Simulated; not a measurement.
**Run report: Ti$_{5}$H, geometry relaxation (part 1 of 2)**

- system: Ti$_{5}$H (slab, 6 atoms in the cell)
- method: DFT PBE, scalar-relativistic, plane waves, PAW, PAW set soft_1, no spin polarisation

The structure derives from an entry of the Crystallography Open Database. The input holds or restrains some coordinates. Forces given for the steps count only the free coordinates. Figures and captions count atoms from 1; the log counts them from 0 in places.

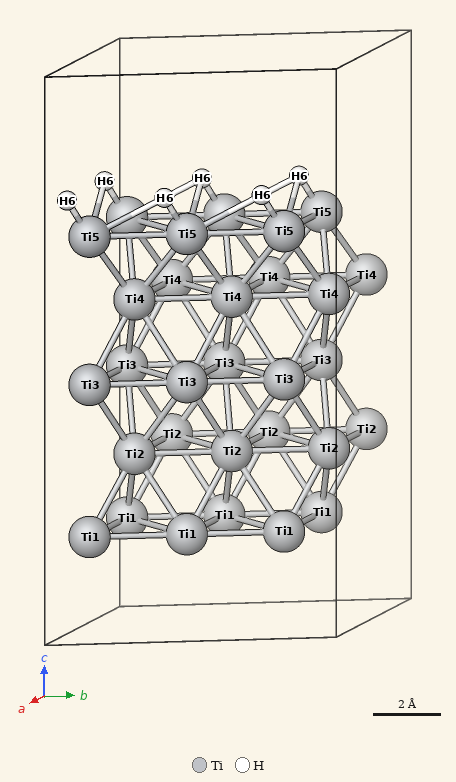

The starting structure (ball-and-stick view of the 2 × 3 repeat of the cell, with the vacuum cut short, seen slightly off an axis; atoms are numbered from 1 in the order of the input). An atom can appear more than once, as a periodic image. Near neighbours in the periodic cell (some may lie outside the picture): Ti has 9 Ti at 2.88 to 2.94 Å; Ti has 12 Ti at 2.74 to 2.94 Å; Ti has 3 H at 1.49 to 2.55 Å and 9 Ti at 2.74 to 2.94 Å; H has 3 Ti at 1.49 to 2.55 Å.

### Input file
```yaml
crystal:
  lattice:
    - [2.9381632086, 0.0, 0.0]
    - [-1.4690816043, 2.5445239791, 0.0]
    - [0.0, 0.0, 24.711706814]
  atoms:
    - { symbol: Ti, position: [0.6666666667, 0.3333333333, 0.1618666015] }
    - { symbol: Ti, position: [0.3333333333, 0.6666666667, 0.2559609806] }
    - { symbol: Ti, position: [0.6666666667, 0.3333333333, 0.3506708119] }
    - { symbol: Ti, position: [0.3333333333, 0.6666666667, 0.4475655916] }
    - { symbol: Ti, position: [0.6666666667, 0.3333333333, 0.5346335206] }
    - { symbol: H, position: [0.8333333333, 1.1666666667, 0.5840028341] }
basis:
  ecutwfc: 420
kpoints:
  mp_grid: { grid: [9, 9, 1] }
hamiltonian:
  xc: pbe
  pseudopotentials: { kind: paw, paw: { folder: soft_1 } }
scf:
  occupations: { method: gaussian, width: 0.1 }
output:
  forces: true
  eigenvalues: true
relax:
  adjacent_minimum: "off"
  f_tol: 0.025
  max_steps: 30
  constraints: [{ sites: [0, 1, 2, 3] }, { sites: [5], fix: xy }]
efield:
  axis: 3
  dipole_correction: true
  ramp_width: 0.04
```

Run as:
```bash
dft run input.yaml --threads 1 --pin off --max-ram 3072MiB --backend cpu --events-out ev --progress --plain --runs-dir out
```

### Log
```
Engine: dft, aarch64-unknown-linux-gnu
Pseudopotentials: kind: paw
Pseudopotential: Ti, paw, valence charge 12, recommended cutoff 420 eV (normal), [file]
Pseudopotential: H, paw, valence charge 1, recommended cutoff 420 eV (normal), [file]
Functional definition: PBE
  parameter kappa = 0.804
  parameter beta = 0.06672455060314922
  exchange = pbe_x(kappa = kappa, mu = beta*pi^2/3)
  correlation = pbe_c(beta = beta)
Crystal: 6 atoms, lattice volume = 184.750 Å³
Basis set: ecut = 420 eV, 3563 PW (Γ), exchange–correlation on 40×40×360 points (8 copies of the dense FFT grid, shifted against one another)
Bands: 37, of which v1, the nominal top of the filled ones, is band 31 counted from 1 (30 counted from 0)
Symmetry: 2 space group operations
Space group: Cm (ITA 8), of the structure as read, at distance tolerance 5.7e-5 Å
k-points: 25 of 81 (time reversal used)
Non-local potential: Ti, projectors of the file, l = 0: 3, l = 1: 2, l = 2: 3, l = 3: 1
Non-local potential: H, projectors of the file, l = 0: 2, l = 1: 1
PAW form: soft (Blöchl's): semilocal exchange-correlation on the pseudo side does not see the compensation charge
PAW one-centre angular grid: Ti, 590 points (default); XC on 64 Gauss nodes
PAW one-centre angular grid: H, 110 points (default); XC on 64 Gauss nodes
Initial density: superposition of atomic densities (neutral atoms: chi_scale 0, normalization atom)
Initial wavefunctions: pseudopotential atomic-orbital guess
Functional: x = pbe(κ = 0.804, μ = 0.2195149727645171), c = pbe(β = 0.06672455060314922)
SCF iter   1: F=—  HF=-12515.274806 eV  |F-HF|=—  |Δ(HF+E_count)|=         —  Δρ=5.84e-2  dr2=6.96e1  ethr=3.10e-3  p=-0.000 e·Å  D=-2.30e-6 V/Å  ΔV_dip=0.00 eV  dr2_dipole=2.61e1  V_vac-E_F(+/−)=8.20/8.20 eV  ⟨swp⟩=9.2  Hψ=4437  notcnv=0
efield: sawtooth ramp at fractional position 0.8529 (placed from the atoms, in the widest stretch of the axis that holds none; the zero of the levels goes with the place), width 0.0400; the density the first Hamiltonian is built on has a dipole p = -0.000 e·Å; the dipole correction subtracts the counter field D = -2.30e-6 V/Å, which shifts the + side's vacuum level by +0.00 eV against the − side's; the planar-averaged density in the ramp window peaks in size at 5.7e-6 e/Å³
preconditioner: auto → LDOS  [metal: Δε(μ)=0.018 eV  Ē_g=2.891 eV  σ=0.100 eV  W_gap=0.10  n_scr=16 (ndim 8)  ℏωp=12.5 eV  f_vac=0.441  D(μ)=7.07/eV (n_scr^D=62)  β→1.0]
SCF iter   2: F=—  HF=-12521.902847 eV  |F-HF|=—  |Δ(HF+E_count)|=    6.63e0  Δρ=1.17e-1  dr2=6.27e2  ethr=3.10e-3  p=-0.307 e·Å  D=-3.01e-1 V/Å  ΔV_dip=7.44 eV  dr2_dipole=4.14e2  V_vac-E_F(+/−)=4.91/-2.53 eV  ⟨swp⟩=13.0  Hψ=6662  notcnv=1  defer=23  recentre
SCF iter   3: F=—  HF=-12513.108739 eV  |F-HF|=—  |Δ(HF+E_count)|=    8.79e0  Δρ=3.78e-2  dr2=3.93e1  ethr=3.10e-3  p=-0.008 e·Å  D=-8.11e-3 V/Å  ΔV_dip=0.20 eV  dr2_dipole=1.73e1  V_vac-E_F(+/−)=7.01/6.84 eV  ⟨swp⟩=11.2  Hψ=5288  notcnv=0  defer=8
SCF iter   4: F=—  HF=-12512.252740 eV  |F-HF|=—  |Δ(HF+E_count)|=   8.56e-1  Δρ=1.12e-2  dr2=1.47e0  ethr=3.10e-3  p=0.202 e·Å  D=1.98e-1 V/Å  ΔV_dip=-4.89 eV  dr2_dipole=9.14e-2  V_vac-E_F(+/−)=5.34/10.18 eV  ⟨swp⟩=5.3  Hψ=1938  notcnv=0  defer=9
SCF iter   5: F=—  HF=-12512.107366 eV  |F-HF|=—  |Δ(HF+E_count)|=   1.45e-1  Δρ=9.75e-3  dr2=2.57e0  ethr=2.41e-3  p=0.089 e·Å  D=8.73e-2 V/Å  ΔV_dip=-2.16 eV  dr2_dipole=8.99e-1  V_vac-E_F(+/−)=5.09/7.23 eV  ⟨swp⟩=2.4  Hψ=1216  notcnv=0  defer=7
SCF iter   6: F=—  HF=-12512.067928 eV  |F-HF|=—  |Δ(HF+E_count)|=   3.94e-2  Δρ=4.28e-3  dr2=1.16e-1  ethr=2.41e-3  p=-0.121 e·Å  D=-1.18e-1 V/Å  ΔV_dip=2.92 eV  dr2_dipole=1.00e-5  V_vac-E_F(+/−)=5.00/2.11 eV  ⟨swp⟩=2.3  Hψ=1149  notcnv=0  defer=8
SCF iter   7: F=—  HF=-12512.073735 eV  |F-HF|=—  |Δ(HF+E_count)|=   5.81e-3  Δρ=2.34e-3  dr2=6.20e-2  ethr=1.91e-4  p=-0.103 e·Å  D=-1.01e-1 V/Å  ΔV_dip=2.49 eV  dr2_dipole=1.24e-2  V_vac-E_F(+/−)=4.71/2.25 eV  ⟨swp⟩=2.6  Hψ=1486  notcnv=0  defer=11
SCF iter   8: F=—  HF=-12512.051077 eV  |F-HF|=—  |Δ(HF+E_count)|=   2.27e-2  Δρ=1.03e-3  dr2=5.22e-3  ethr=1.02e-4  p=-0.004 e·Å  D=-3.53e-3 V/Å  ΔV_dip=0.09 eV  dr2_dipole=2.20e-4  V_vac-E_F(+/−)=4.79/4.70 eV  ⟨swp⟩=2.9  Hψ=1263  notcnv=0  defer=9
SCF iter   9: F=—  HF=-12512.051524 eV  |F-HF|=—  |Δ(HF+E_count)|=   4.46e-4  Δρ=4.89e-4  dr2=5.26e-3  ethr=8.56e-6  p=0.004 e·Å  D=4.22e-3 V/Å  ΔV_dip=-0.10 eV  dr2_dipole=2.78e-3  V_vac-E_F(+/−)=4.76/4.86 eV  ⟨swp⟩=2.1  Hψ=1208  notcnv=0  defer=9
SCF iter  10: F=—  HF=-12512.050670 eV  |F-HF|=—  |Δ(HF+E_count)|=   8.54e-4  Δρ=2.34e-4  dr2=1.77e-4  ethr=8.56e-6  p=-0.012 e·Å  D=-1.22e-2 V/Å  ΔV_dip=0.30 eV  dr2_dipole=1.63e-5  V_vac-E_F(+/−)=4.76/4.46 eV  ⟨swp⟩=2.3  Hψ=1067  notcnv=0  defer=9
SCF iter  11: F=—  HF=-12512.050700 eV  |F-HF|=—  |Δ(HF+E_count)|=   3.01e-5  Δρ=8.94e-5  dr2=6.47e-5  ethr=2.90e-7  p=-0.013 e·Å  D=-1.26e-2 V/Å  ΔV_dip=0.31 eV  dr2_dipole=2.63e-5  V_vac-E_F(+/−)=4.75/4.44 eV  ⟨swp⟩=2.9  Hψ=1253  notcnv=0  defer=9
SCF iter  12: F=—  HF=-12512.050721 eV  |F-HF|=—  |Δ(HF+E_count)|=   2.04e-5  Δρ=4.27e-5  dr2=2.61e-5  ethr=1.06e-7  p=-0.013 e·Å  D=-1.25e-2 V/Å  ΔV_dip=0.31 eV  dr2_dipole=1.93e-5  V_vac-E_F(+/−)=4.75/4.44 eV  ⟨swp⟩=1.9  Hψ=1026  notcnv=0  defer=9
SCF iter  13: F=-12512.050720 eV  HF=-12512.050724 eV  |F-HF|=3.08e-6  |Δ(HF+E_count)|=   2.93e-6  Δρ=1.96e-5  dr2=3.04e-6  ethr=2.56e-8  p=-0.013 e·Å  D=-1.28e-2 V/Å  ΔV_dip=0.32 eV  dr2_dipole=1.54e-6  V_vac-E_F(+/−)=4.75/4.43 eV  ⟨swp⟩=15.7  Hψ=4773  notcnv=0
SCF 1 converged in 13 iterations: F = -12512.050720 eV  dr2 = 3.04e-6
  greatest PAW one-centre occupation: 0.999 electrons in one spin orbital (limit 2), on the Ti atom at site 2 (counted from 0), in its partial waves of l = 0
relax step   1: F+E_penalty+E_count = -12512.05072050 eV  Δ(F+E_penalty+E_count) = +0.000e0 eV  max|allowed force component| = 3.267e0 eV/Å  Δτ_max = 0.0000 Å  (13 SCF iters, dr2 threshold 1.56e-5 eV, accepted)
Initial density: handed on by an earlier stage of this run
Initial wavefunctions: those handed on with the density
iter 1 solved again at ethr=8.46e-4 eV; its pass at ethr=3.10e-3 eV (dr2=5.16e-1 eV) is discarded
SCF iter   1: F=—  HF=-12512.737107 eV  |F-HF|=—  |Δ(HF+E_count)|=         —  Δρ=1.13e-2  dr2=4.92e-1  ethr=8.46e-4  p=-0.013 e·Å  D=-1.28e-2 V/Å  ΔV_dip=0.32 eV  dr2_dipole=1.87e-1  V_vac-E_F(+/−)=4.74/4.43 eV  ⟨swp⟩=1.2  Hψ=3528  notcnv=0  defer=4
efield: sawtooth ramp at fractional position 0.8529 (handed on by an earlier solve), width 0.0400; the density the first Hamiltonian is built on has a dipole p = -0.013 e·Å; the dipole correction subtracts the counter field D = -1.28e-2 V/Å, which shifts the + side's vacuum level by +0.32 eV against the − side's; the planar-averaged density in the ramp window peaks in size at 7.8e-6 e/Å³
preconditioner: auto → LDOS  [metal: Δε(μ)=0.010 eV  Ē_g=2.470 eV  σ=0.100 eV  W_gap=0.06  n_scr=16 (ndim 8)  ℏωp=12.5 eV  f_vac=0.456  D(μ)=8.76/eV (n_scr^D=100)  β→1.0]
SCF iter   2: F=—  HF=-12512.731354 eV  |F-HF|=—  |Δ(HF+E_count)|=   5.75e-3  Δρ=8.39e-3  dr2=4.53e-1  ethr=8.07e-4  p=-0.019 e·Å  D=-1.85e-2 V/Å  ΔV_dip=0.46 eV  dr2_dipole=1.40e-1  V_vac-E_F(+/−)=4.89/4.44 eV  ⟨swp⟩=3.1  Hψ=1770  notcnv=0  defer=4
SCF iter   3: F=—  HF=-12512.710686 eV  |F-HF|=—  |Δ(HF+E_count)|=   2.07e-2  Δρ=1.65e-3  dr2=1.30e-2  ethr=7.42e-4  p=-0.016 e·Å  D=-1.56e-2 V/Å  ΔV_dip=0.39 eV  dr2_dipole=1.18e-3  V_vac-E_F(+/−)=4.82/4.43 eV  ⟨swp⟩=2.2  Hψ=1354  notcnv=0  defer=8
SCF iter   4: F=—  HF=-12512.710219 eV  |F-HF|=—  |Δ(HF+E_count)|=   4.66e-4  Δρ=4.82e-4  dr2=1.06e-3  ethr=2.12e-5  p=-0.016 e·Å  D=-1.61e-2 V/Å  ΔV_dip=0.40 eV  dr2_dipole=5.09e-5  V_vac-E_F(+/−)=4.83/4.43 eV  ⟨swp⟩=2.1  Hψ=1220  notcnv=0  defer=8
SCF iter   5: F=-12512.710073 eV  HF=-12512.710174 eV  |F-HF|=1.01e-4  |Δ(HF+E_count)|=   4.51e-5  Δρ=9.43e-5  dr2=8.15e-5  ethr=1.64e-7  p=-0.016 e·Å  D=-1.56e-2 V/Å  ΔV_dip=0.38 eV  dr2_dipole=3.75e-5  V_vac-E_F(+/−)=4.82/4.43 eV  ⟨swp⟩=9.1  Hψ=4574  notcnv=0
SCF iter   6: F=-12512.710158 eV  HF=-12512.710182 eV  |F-HF|=2.40e-5  |Δ(HF+E_count)|=   8.13e-6  Δρ=4.14e-5  dr2=1.63e-5  ethr=1.34e-7  p=-0.016 e·Å  D=-1.56e-2 V/Å  ΔV_dip=0.38 eV  dr2_dipole=1.01e-5  V_vac-E_F(+/−)=4.82/4.43 eV  ⟨swp⟩=2.9  Hψ=2775  notcnv=0
SCF 2 converged in 6 iterations: F = -12512.710158 eV  dr2 = 1.63e-5
relax step   2: F+E_penalty+E_count = -12512.71015836 eV  Δ(F+E_penalty+E_count) = -6.594e-1 eV  max|allowed force component| = 1.684e0 eV/Å  Δτ_max = 0.2000 Å  (6 SCF iters, dr2 threshold 1.00e-4 eV, accepted)
iter 1 solved again at ethr=8.06e-4 eV; its pass at ethr=3.10e-3 eV (dr2=4.92e-1 eV) is discarded
SCF iter   1: F=—  HF=-12512.957452 eV  |F-HF|=—  |Δ(HF+E_count)|=         —  Δρ=8.60e-3  dr2=5.32e-1  ethr=8.06e-4  p=-0.016 e·Å  D=-1.56e-2 V/Å  ΔV_dip=0.38 eV  dr2_dipole=2.48e-1  V_vac-E_F(+/−)=4.83/4.45 eV  ⟨swp⟩=1.2  Hψ=3541  notcnv=0  defer=2
efield: sawtooth ramp at fractional position 0.8529 (handed on by an earlier solve), width 0.0400; the density the first Hamiltonian is built on has a dipole p = -0.016 e·Å; the dipole correction subtracts the counter field D = -1.56e-2 V/Å, which shifts the + side's vacuum level by +0.38 eV against the − side's; the planar-averaged density in the ramp window peaks in size at 5.7e-6 e/Å³
eigensolver tolerance schedule calibrated: the retry pair's looser diagonalisation under-reported the residual by θ = 0.08 (0.13/decade); ethr = c·dr2/N_el runs at the constant in force after the calibration composes with the one it found (an armed cap, an earlier calibration), c = 5.9e-2
preconditioner: auto → LDOS  [metal: Δε(μ)=0.012 eV  Ē_g=2.491 eV  σ=0.100 eV  W_gap=0.07  n_scr=16 (ndim 8)  ℏωp=12.5 eV  f_vac=0.457  D(μ)=9.08/eV (n_scr^D=100)  β→1.0]
SCF iter   2: F=—  HF=-12512.940444 eV  |F-HF|=—  |Δ(HF+E_count)|=   1.70e-2  Δρ=4.96e-3  dr2=6.49e-2  ethr=5.16e-4  p=-0.002 e·Å  D=-2.23e-3 V/Å  ΔV_dip=0.06 eV  dr2_dipole=4.66e-3  V_vac-E_F(+/−)=4.49/4.43 eV  ⟨swp⟩=2.2  Hψ=1714  notcnv=0  defer=2
SCF iter   3: F=—  HF=-12512.929586 eV  |F-HF|=—  |Δ(HF+E_count)|=   1.09e-2  Δρ=1.92e-3  dr2=1.15e-2  ethr=6.29e-5  p=-0.005 e·Å  D=-5.10e-3 V/Å  ΔV_dip=0.13 eV  dr2_dipole=3.06e-3  V_vac-E_F(+/−)=4.56/4.43 eV  ⟨swp⟩=2.1  Hψ=1807  notcnv=0  defer=8
SCF iter   4: F=—  HF=-12512.927466 eV  |F-HF|=—  |Δ(HF+E_count)|=   2.12e-3  Δρ=7.04e-4  dr2=1.18e-3  ethr=1.12e-5  p=-0.007 e·Å  D=-6.77e-3 V/Å  ΔV_dip=0.17 eV  dr2_dipole=1.76e-4  V_vac-E_F(+/−)=4.60/4.43 eV  ⟨swp⟩=2.2  Hψ=1565  notcnv=0  defer=8
SCF iter   5: F=—  HF=-12512.927156 eV  |F-HF|=—  |Δ(HF+E_count)|=   3.11e-4  Δρ=1.85e-4  dr2=1.79e-4  ethr=1.14e-6  p=-0.006 e·Å  D=-6.10e-3 V/Å  ΔV_dip=0.15 eV  dr2_dipole=6.23e-5  V_vac-E_F(+/−)=4.58/4.43 eV  ⟨swp⟩=2.2  Hψ=1633  notcnv=0  defer=7
SCF iter   6: F=-12512.927134 eV  HF=-12512.927137 eV  |F-HF|=3.72e-6  |Δ(HF+E_count)|=   1.81e-5  Δρ=3.89e-5  dr2=4.59e-6  ethr=9.70e-8  p=-0.006 e·Å  D=-6.05e-3 V/Å  ΔV_dip=0.15 eV  dr2_dipole=1.19e-6  V_vac-E_F(+/−)=4.58/4.43 eV  ⟨swp⟩=8.8  Hψ=4440  notcnv=0
SCF 3 converged in 6 iterations: F = -12512.927134 eV  dr2 = 4.59e-6
relax step   3: F+E_penalty+E_count = -12512.92713365 eV  Δ(F+E_penalty+E_count) = -2.170e-1 eV  max|allowed force component| = 1.292e0 eV/Å  Δτ_max = 0.2000 Å  (6 SCF iters, dr2 threshold 1.00e-4 eV, accepted)
iter 1 solved again at ethr=1.64e-3 eV; its pass at ethr=3.10e-3 eV (dr2=1.00e0 eV) is discarded
SCF iter   1: F=—  HF=-12513.117155 eV  |F-HF|=—  |Δ(HF+E_count)|=         —  Δρ=8.60e-3  dr2=1.05e0  ethr=1.64e-3  p=-0.006 e·Å  D=-6.05e-3 V/Å  ΔV_dip=0.15 eV  dr2_dipole=5.97e-1  V_vac-E_F(+/−)=4.61/4.46 eV  ⟨swp⟩=1.0  Hψ=3513  notcnv=0  defer=4
efield: sawtooth ramp at fractional position 0.8529 (handed on by an earlier solve), width 0.0400; the density the first Hamiltonian is built on has a dipole p = -0.006 e·Å; the dipole correction subtracts the counter field D = -6.05e-3 V/Å, which shifts the + side's vacuum level by +0.15 eV against the − side's; the planar-averaged density in the ramp window peaks in size at 4.9e-6 e/Å³
preconditioner: auto → LDOS  [metal: Δε(μ)=0.020 eV  Ē_g=2.480 eV  σ=0.100 eV  W_gap=0.11  n_scr=16 (ndim 8)  ℏωp=12.5 eV  f_vac=0.457  D(μ)=9.44/eV (n_scr^D=100)  β→1.0]
SCF iter   2: F=—  HF=-12513.102257 eV  |F-HF|=—  |Δ(HF+E_count)|=   1.49e-2  Δρ=4.98e-3  dr2=3.54e-2  ethr=1.64e-3  p=-0.008 e·Å  D=-8.12e-3 V/Å  ΔV_dip=0.20 eV  dr2_dipole=4.18e-3  V_vac-E_F(+/−)=4.63/4.43 eV  ⟨swp⟩=2.1  Hψ=1689  notcnv=0  defer=4
SCF iter   3: F=—  HF=-12513.093721 eV  |F-HF|=—  |Δ(HF+E_count)|=   8.54e-3  Δρ=2.53e-3  dr2=8.93e-3  ethr=5.81e-5  p=-0.008 e·Å  D=-8.08e-3 V/Å  ΔV_dip=0.20 eV  dr2_dipole=8.92e-5  V_vac-E_F(+/−)=4.62/4.43 eV  ⟨swp⟩=2.2  Hψ=1809  notcnv=0  defer=8
SCF iter   4: F=—  HF=-12513.090010 eV  |F-HF|=—  |Δ(HF+E_count)|=   3.71e-3  Δρ=1.91e-4  dr2=1.43e-4  ethr=1.46e-5  p=-0.009 e·Å  D=-8.75e-3 V/Å  ΔV_dip=0.22 eV  dr2_dipole=2.84e-5  V_vac-E_F(+/−)=4.64/4.42 eV  ⟨swp⟩=2.4  Hψ=1597  notcnv=0  defer=8
SCF iter   5: F=-12513.089970 eV  HF=-12513.090020 eV  |F-HF|=5.01e-5  |Δ(HF+E_count)|=   1.02e-5  Δρ=9.36e-5  dr2=4.84e-5  ethr=1.64e-7  p=-0.009 e·Å  D=-8.68e-3 V/Å  ΔV_dip=0.21 eV  dr2_dipole=1.84e-5  V_vac-E_F(+/−)=4.64/4.42 eV  ⟨swp⟩=9.1  Hψ=4362  notcnv=0
SCF 4 converged in 5 iterations: F = -12513.089970 eV  dr2 = 4.84e-5
relax step   4: F+E_penalty+E_count = -12513.08997029 eV  Δ(F+E_penalty+E_count) = -1.628e-1 eV  max|allowed force component| = 3.506e-1 eV/Å  Δτ_max = 0.1946 Å  (5 SCF iters, dr2 threshold 1.00e-4 eV, accepted)
SCF iter   1: F=—  HF=-12513.198090 eV  |F-HF|=—  |Δ(HF+E_count)|=         —  Δρ=1.15e-2  dr2=2.51e0  ethr=3.10e-3  p=-0.009 e·Å  D=-8.68e-3 V/Å  ΔV_dip=0.21 eV  dr2_dipole=7.78e-1  V_vac-E_F(+/−)=4.61/4.39 eV  ⟨swp⟩=5.2  Hψ=2396  notcnv=0  defer=2
efield: sawtooth ramp at fractional position 0.8529 (handed on by an earlier solve), width 0.0400; the density the first Hamiltonian is built on has a dipole p = -0.009 e·Å; the dipole correction subtracts the counter field D = -8.68e-3 V/Å, which shifts the + side's vacuum level by +0.21 eV against the − side's; the planar-averaged density in the ramp window peaks in size at 5.3e-6 e/Å³
preconditioner: auto → LDOS  [metal: Δε(μ)=0.007 eV  Ē_g=2.461 eV  σ=0.100 eV  W_gap=0.04  n_scr=16 (ndim 8)  ℏωp=12.5 eV  f_vac=0.451  D(μ)=10.08/eV (n_scr^D=114)  β→1.0]
SCF iter   2: F=—  HF=-12513.149881 eV  |F-HF|=—  |Δ(HF+E_count)|=   4.82e-2  Δρ=4.87e-3  dr2=7.67e-2  ethr=3.10e-3  p=-0.012 e·Å  D=-1.16e-2 V/Å  ΔV_dip=0.29 eV  dr2_dipole=3.67e-6  V_vac-E_F(+/−)=4.72/4.43 eV  ⟨swp⟩=2.0  Hψ=1294  notcnv=0  defer=8
SCF iter   3: F=—  HF=-12513.145855 eV  |F-HF|=—  |Δ(HF+E_count)|=   4.03e-3  Δρ=2.05e-3  dr2=1.45e-2  ethr=1.26e-4  p=-0.007 e·Å  D=-7.24e-3 V/Å  ΔV_dip=0.18 eV  dr2_dipole=1.92e-5  V_vac-E_F(+/−)=4.62/4.44 eV  ⟨swp⟩=2.3  Hψ=1669  notcnv=0  defer=10
SCF iter   4: F=—  HF=-12513.142683 eV  |F-HF|=—  |Δ(HF+E_count)|=   3.17e-3  Δρ=3.51e-4  dr2=6.85e-4  ethr=2.38e-5  p=-0.008 e·Å  D=-7.38e-3 V/Å  ΔV_dip=0.18 eV  dr2_dipole=2.13e-5  V_vac-E_F(+/−)=4.62/4.44 eV  ⟨swp⟩=2.1  Hψ=1471  notcnv=0  defer=10
SCF iter   5: F=—  HF=-12513.142723 eV  |F-HF|=—  |Δ(HF+E_count)|=   4.05e-5  Δρ=1.65e-4  dr2=1.22e-4  ethr=1.12e-6  p=-0.007 e·Å  D=-6.97e-3 V/Å  ΔV_dip=0.17 eV  dr2_dipole=2.61e-5  V_vac-E_F(+/−)=4.61/4.44 eV  ⟨swp⟩=2.4  Hψ=1340  notcnv=0  defer=9
SCF iter   6: F=—  HF=-12513.142732 eV  |F-HF|=—  |Δ(HF+E_count)|=   8.64e-6  Δρ=5.12e-5  dr2=1.19e-5  ethr=2.00e-7  p=-0.007 e·Å  D=-6.95e-3 V/Å  ΔV_dip=0.17 eV  dr2_dipole=1.36e-6  V_vac-E_F(+/−)=4.61/4.44 eV  ⟨swp⟩=2.0  Hψ=1139  notcnv=0  defer=9
SCF iter   7: F=-12513.142733 eV  HF=-12513.142735 eV  |F-HF|=1.29e-6  |Δ(HF+E_count)|=   2.55e-6  Δρ=1.44e-5  dr2=1.52e-6  ethr=1.48e-8  p=-0.007 e·Å  D=-6.92e-3 V/Å  ΔV_dip=0.17 eV  dr2_dipole=3.20e-7  V_vac-E_F(+/−)=4.61/4.44 eV  ⟨swp⟩=10.8  Hψ=3712  notcnv=0
SCF 5 converged in 7 iterations: F = -12513.142733 eV  dr2 = 1.52e-6
relax step   5: F+E_penalty+E_count = -12513.14273333 eV  Δ(F+E_penalty+E_count) = -5.276e-2 eV  max|allowed force component| = 7.817e-2 eV/Å  Δτ_max = 0.1950 Å  (7 SCF iters, dr2 threshold 9.05e-6 eV, accepted)
iter 1 solved again at ethr=1.89e-3 eV; its pass at ethr=3.10e-3 eV (dr2=1.16e0 eV) is discarded
```

Cost: the PBE relaxation behind this (6 atoms in its input) needed 2.6 min on one thread of Arm Neoverse V1, with a peak memory of 0.43 GiB. The host was shared, so the time is rough. The program was a development build.
